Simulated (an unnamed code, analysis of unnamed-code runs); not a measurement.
## SrO (Fm-3m):Ag_Sr, thermodynamic levels from a 64-atom cell

Wanted: the transition levels of a substitutional impurity in SrO (Fm-3m), from a cell of 64 host atoms with 1 Sr taken out and 1 Ag put in.

Method: place-levels on PBE runs: charge-transition levels and formation energies with image-charge correction and potential alignment at the atomic sites, in the unnamed code.

## Step 1: The starting structure

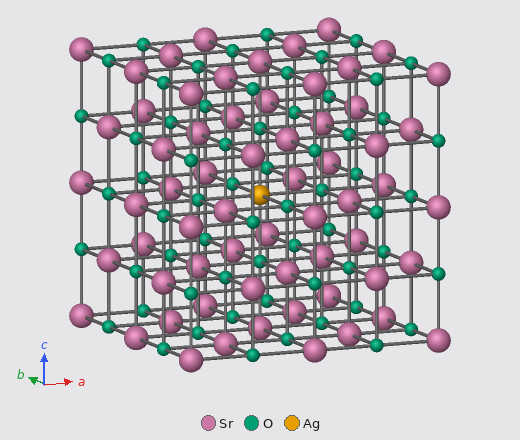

The starting structure, seen slightly off an axis (strontium pink, oxygen teal, silver orange). Some periodic images of atoms are drawn too.

The cell holds 64 atoms: 31 Sr, 32 O and 1 Ag. Its edges and angles: a = 10.389 Å, b = 10.389 Å, c = 10.389 Å, α = 90.0°, β = 90.0°, γ = 90.0°. It derives from SrO (space group Fm-3m). Nearest the centre at fractional (0.500, 0.500, 0.500): Ag57 at 0.00 Å, O31 at 2.60 Å, O61 at 2.60 Å, O53 at 2.60 Å, O63 at 2.60 Å, O62 at 2.60 Å, O46 at 2.60 Å, Sr12 at 3.67 Å.

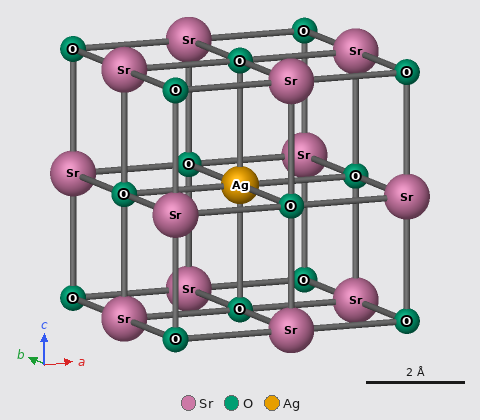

The atoms within 5 Å of the centre.

Screening for the image-charge correction: ε∞ = 3.79, ε0 = 20.96, from a response run on this crystal (DFPT, PBE) at that run's own cell.

The cell's shortest repeat is 10.4 Å.

## Step 2: Charge states

Levels follow from differences of total energies between charge states, each relaxed by itself.

Random displacements of about 0.05 Å break the site symmetry at the start, so that the relaxation can reach a distorted minimum if there is one. Forces are taken at the zone centre alone. The cell holds 1 electron more than the neutral one, with a uniform background that keeps it neutral on the whole.

The sampling was tested on the host first: at the k-points planned (1x1x1 Gamma-centred) its energy lies 0.052 eV an atom from the dense-mesh value, so the final energies take a denser sampling.

One state's input; the others differ in charge, spin, start and seed, and in occupations where the table says so.

qm1.relax_smeared/input.yaml reads:

```yaml
crystal:
  lattice:
    - [10.38943967, 0.0, 0.0]
    - [0.0, 10.38943967, 0.0]
    - [0.0, 0.0, 10.38943967]
  atoms:
    - { symbol: Sr, position: [0.0, 0.0, 0.0] }
    - { symbol: Sr, position: [0.0, 0.25, 0.25] }
[... 9 atom lines left out ...]
    - { symbol: Sr, position: [0.25, 0.25, 0.5] }
[... 6 atom lines left out ...]
    - { symbol: Sr, position: [0.25, 0.5, 0.25] }
[... 7 atom lines left out ...]
    - { symbol: Sr, position: [0.25, 0.5, 0.75] }
    - { symbol: Sr, position: [0.25, 0.75, 0.5] }
[... 2 atom lines left out ...]
    - { symbol: O, position: [0.25, 0.5, 0.5] }
[... 2 atom lines left out ...]
    - { symbol: Sr, position: [0.5, 0.25, 0.25] }
[... 7 atom lines left out ...]
    - { symbol: Sr, position: [0.5, 0.25, 0.75] }
[... 1 atom line left out ...]
    - { symbol: Sr, position: [0.75, 0.25, 0.5] }
[... 1 atom line left out ...]
    - { symbol: O, position: [0.5, 0.25, 0.5] }
[... 1 atom line left out ...]
    - { symbol: O, position: [0.75, 0.25, 0.75] }
[... 1 atom line left out ...]
    - { symbol: Sr, position: [0.5, 0.75, 0.25] }
    - { symbol: Sr, position: [0.75, 0.5, 0.25] }
[... 1 atom line left out ...]
    - { symbol: O, position: [0.5, 0.5, 0.25] }
[... 3 atom lines left out ...]
    - { symbol: Ag, position: [0.5, 0.5, 0.5] }
    - { symbol: Sr, position: [0.5, 0.75, 0.75] }
    - { symbol: Sr, position: [0.75, 0.5, 0.75] }
    - { symbol: Sr, position: [0.75, 0.75, 0.5] }
    - { symbol: O, position: [0.5, 0.5, 0.75] }
    - { symbol: O, position: [0.5, 0.75, 0.5] }
    - { symbol: O, position: [0.75, 0.5, 0.5] }
    - { symbol: O, position: [0.75, 0.75, 0.75] }
  host:
    repeats: [2, 2, 2]
    atoms:
      - { symbol: Sr, position: [0.0, 0.0, 0.0] }
      - { symbol: Sr, position: [0.0, 0.5, 0.5] }
      # ... 6 more atoms of the perfect host
total_charge: -1
basis:
  ecutwfc: 420
  xc_grid: 2
hamiltonian:
  xc: pbe
kpoints:
  mp_grid: { grid: [1, 1, 1] }
scf:
  occupations: { method: fermi_dirac, width: 0.01 }
  max_iter: 60
output:
  forces: true
  charged_corrections:
    epsilon: 3.79
    static_epsilon: 20.96
    defect_position: [0.5, 0.5, 0.5]
relax:
  f_tol: 0.01
  max_steps: 80
  random_displacement: { amplitude: 0.05, seed: 148 }
checkpoint:
  write: "../qm1.relax_smeared.run"
  compress: false
  write_wavefunctions: true
  write_every: 100000
```

Command:

```sh
$ dft run input.yaml --threads 4 --pin off --max-ram 14131MiB --backend cpu --events-out ev --progress --plain --runs-dir out
```

The relaxed structure is kept and the sampling changed to a 2×2×2 shifted mesh.

The run of this state that the levels use, under PBE:

qm1.point/input.yaml reads:

```yaml
crystal:
  checkpoint: "../qm1.relax_smeared.run"
  host: checkpoint
total_charge: -1
basis:
  ecutwfc: 420
  xc_grid: 2
hamiltonian:
  xc: pbe
kpoints:
  mp_grid: { grid: [2, 2, 2], shift: [0.5, 0.5, 0.5] }
scf:
  occupations: { method: fermi_dirac, width: 0.01 }
  max_iter: 60
output:
  forces: true
  eigenvalues: true
  charged_corrections:
    epsilon: 3.79
    static_epsilon: 20.96
    defect_position: [0.5, 0.5, 0.5]
  eigenstates: { localisation: true }
  populations: true
  band_densities: [{ bands: [v1, v1] }, { bands: [c1, c1] }]
  write_density: true
  write_potential: true
  volumetric_format: npy
checkpoint:
  read: "../qm1.relax_smeared.run"
  write: "../qm1.point.run"
  compress: false
  write_wavefunctions: false
  write_every: 100000
```

Relaxations under PBE at the zone centre alone; times on 4 threads of Arm Neoverse V2, shared host:

```tsv
charge	moment (μB)	occupations	outcome	steps	largest displacement against the far atoms (Å)	time
−1	0	fermi-dirac	converged	6	0.12	40 s
0	1	fermi-dirac	converged	7	0.13	2.7 min
```

Single points under PBE at a 2×2×2 shifted mesh; times on 4 threads of Arm Neoverse V2, shared host:

```tsv
charge	moment (μB)	occupations	outcome	time
−1	0	fermi-dirac	converged	1.8 min
0	1	fermi-dirac	converged	5.3 min
```

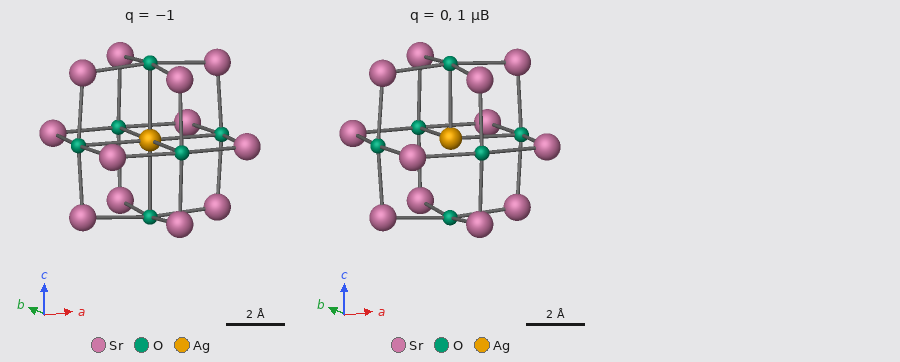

The structures near the centre after relaxation with PBE, by charge.

Distances (Å) from Ag57 to the nearest atoms after relaxation with PBE:

```tsv
charge	moment (μB)	1.	2.	3.	4.	5.	6.
−1	0	O 2.71	O 2.71	O 2.71	O 2.72	O 2.72	O 2.72
0	1	O 2.65	O 2.65	O 2.65	O 2.78	O 2.78	O 2.78
```

## Step 3: place-levels, PBE

A charged cell interacts with its images and the background, and its potential has another zero than the host's. place-levels removes the first by a point-charge model, screened by the static dielectric constant since the ions have relaxed around the charge, and the second by comparing potentials at atoms far from the defect.

The host is a run of the defect-free crystal in the same cutoffs, grids and k-points, so that basis and sampling errors cancel in part in the differences. The host is run in a cell of 8 atoms on a matching mesh. Its band edges are searched through the zone by a band path, so the gap is smaller than, or equal to, that on the mesh. Chemical potentials are energies per atom of Sr (fcc) and Ag (fcc), run with the same functional and cutoff.

levels.point.yaml reads:

```yaml
host:
  run: host.point.run
states: [qm1.point.run, q0_M1.point.run]
geometry_from:
  qm1.point.run: qm1.relax_smeared.run
  q0_M1.point.run: q0_M1.relax_smeared.run
chemical_potentials:
  Sr:
    energy: -3544.222338
    dataset: "<sha256 of the dataset>"
  Ag:
    energy: -7590.554786
    dataset: <sha256 of the dataset>
epsilon: 3.79
static_epsilon: 20.96
vertical:
  - { from: qm1.point.run, to: qm1.point_neutral.run }
```

Command:

```sh
$ dft place-levels levels.point.yaml -- --threads 4 --pin off --max-ram 14131MiB
```

Numbers of over 12 decimals in the logs are rounded to 6 here.

What it wrote:

```text
[... repeated set-up lines and file paths are left out, and long positions are rounded to six places ...]
(0/-1) 0.092 eV above the valence edge, 3.235 eV under the conduction edge
formation energy of charge 0: +6.104 eV with the Fermi level at the valence edge
formation energy of charge -1: +6.195 eV with the Fermi level at the valence edge
vertical -1 to 0: no energy, since no alignment is typed
  the change from vertical[0].from (qm1.point.run) to vertical[0].to (qm1.point_neutral.run): by its potential at epsilon 3.79 it stands at 0.500 0.500 0.500, with an rms radius of about 3.6 Å (2.1 2.1 2.1 Å across the planes of the cell's vectors); [...]
  edges by pbe, gap 3.327 eV; the host is sampled to repeats of 29.39 Å
  the defect's cells are sampled to repeats of 29.39 Å, like sampling
  charge 0: +0.000 eV for its dipole among its images, +0.000 omitted
  states[1] (q0_M1.point.run): levels filled in part (TS 0.016 eV): its energy is of no whole electron's
  charge -1: -135700.6698 eV with its correction of +0.074 eV, at epsilon 20.96, aligned at sites: +0.0200 eV, mean over 37 atomic sites at or beyond 5.19 Å from the defect at [0.5000, 0.5000, 0.5000], with +0.000000 for the charge's moments and without [...]
  of states[1] (q0_M1.point.run): its alignment with the host at atomic sites is doubtful: the mean over the far sites moves by -0.0875 eV from their farther parts to their nearer, more than 0.05 eV. [...]
  of states[0] (qm1.point.run): how wide its charge is, is not read beside other atoms or cores, and a band state would take no correction. [...]
  of vertical[0].from (qm1.point.run): it parts from the run at its places by a charge that spreads by about 2.1 Å along one vector (1.8 Å or more is wide), by its potential at epsilon 3.79, taken for that of held ions (one typed too small widens it), where [...]
  vertical[0].to (qm1.point_neutral.run): levels filled in part (TS 0.016 eV): its energy is of no whole electron's
```

It took 0.19 s on 4 threads of Arm Neoverse V2, shared host.

Levels between the charges placed, in eV above the valence top:

```tsv
	gap (eV)	(0/−1)
PBE	3.33	0.09
```

Corrections by state:

```tsv
charge	moment (μB)	image terms and alignment (eV)	band filling (eV)	ε used	over the lowest of its charge, as the program ranks them, band filling apart (eV)
0	1.0	0.000	-	-	0.000
−1	0.0	0.074	-	20.96	0.000
```

The charged structures listed were also run neutral, and place-levels reads from each pair, by the potential or the spins, how wide the charge is by which they differ; that can be the carrier of either run.

```tsv
charge	rms radius (Å)	spread where it is widest against the cell (Å)	wide from (Å)	reading
−1	3.6	2.06	1.80	wide
```

The neutral runs of these pairs need not share the spin of the lowest neutral state, and very wide values only mean spread over the cell.

From the program's caveats on the states, each cut to its opening words:

- charge 0 (1 μB): its alignment with the host at atomic sites is doubtful: the mean over the far sites moves by -0.0875 eV from their farther parts to their nearer, more than [...]
- charge −1: how wide its charge is, is not read beside other atoms or cores, and a band state would take no correction

The host's formation energy from the elements is -2.719 eV per atom; it sets how far the chemical potentials can move.

Limit set by the element alone; other compounds of these elements are not counted. Chemical potentials from the elements' reference states: O 0.00 eV, Sr -5.44 eV, Ag 0.00 eV. Formation energies (O-rich), with the Fermi level at the valence top and at the conduction bottom (gap 3.33 eV):

```tsv
charge	at valence top (eV)	at conduction bottom (eV)	correction included (eV)
0	0.66	0.66	0.00
−1	0.76	-2.57	0.07
```

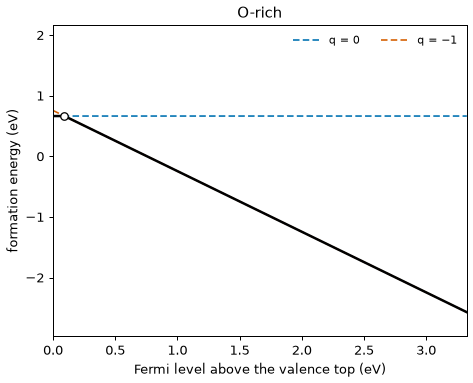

Formation energy against Fermi level; the thick line follows the lowest charge state and circles mark the transition levels.

Limit set by the element alone; other compounds of these elements are not counted. Chemical potentials from the elements' reference states: Sr 0.00 eV, O -5.44 eV, Ag 0.00 eV. Formation energy by charge state (Sr-rich; gap 3.33 eV):

```tsv
charge	at valence top (eV)	at conduction bottom (eV)	correction included (eV)
0	6.10	6.10	0.00
−1	6.20	2.87	0.07
```

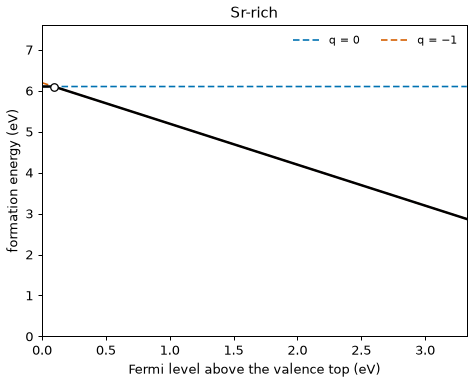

Formation energy against Fermi level; the thick line follows the lowest charge state and circles mark the transition levels.

## Step 4: Outcome

```
gap of the host                                                          : 3.33 eV (PBE)
level (0/minus 1)                                                        : 0.09 eV above the valence top
lowest of the charges placed, just above the valence top (0.02 eV)       : 0
lowest of the charges placed, just below the conduction bottom (0.02 eV) : −1
lowest formation energy at mid-gap of the charges run, O-rich            : -0.91 eV
lowest formation energy at mid-gap of the charges run, Sr-rich           : 4.53 eV
standing of these levels                                                 : doubtful, see below
```

Of the charges placed (−1 and 0), the lowest changes at 0.09 eV (0/−1) above the valence top, in a gap of 3.33 eV. A neutral run at a charged structure lies 0.03 eV below the neutral state placed. Unless it holds a band carrier, charge 0 isn't at its lowest here, and with that energy the steps would read (0/−1) 0.12 eV, which can change which charges are lowest. (0/−1) lies 0.09 eV from a band edge, less than the doubt on such levels. Charges above 0 and below −1 were not placed, so these runs say nothing of levels that involve them. States placed: 0 at 1 μB; −1 at 0 μB. Other spin states or structures, where not listed, weren't placed. Ag is taken at its element; compounds, which aren't counted here, bound the chemical potentials and would shift these formation energies. The program doubts the alignment of potentials for at least one state, a sign that the cell is small. What this leaves open: PBE makes the gap too small and tends to spread out bound carriers; where a gas molecule sets a chemical potential or the host's formation energy, its binding is uncorrected; spin–orbit coupling, which can matter with heavy atoms, is left out; force components of up to 0.35 eV/Å remain in a run at the final settings.

[Logs are printed without paths, hosts, clocks, repeated set-up lines and the standing remarks that a program may print on its own settings, such as how far it seeks lower states.]

[Hosts, paths, dates, database ids (printed as entryN), source tags and the programs' standing remarks are cut or masked in the printed files.]

[Where a table of states has a column of steps, it counts the stored structures, which are thinned; the runs took as many ionic steps or more.]

[A defect's name tells the site on which it was built; relaxed atoms can leave that site.]

[For some hosts the program warned that the k-mesh of the response run may be too coarse for force constants and the static dielectric constant; such warnings are not shown here.]
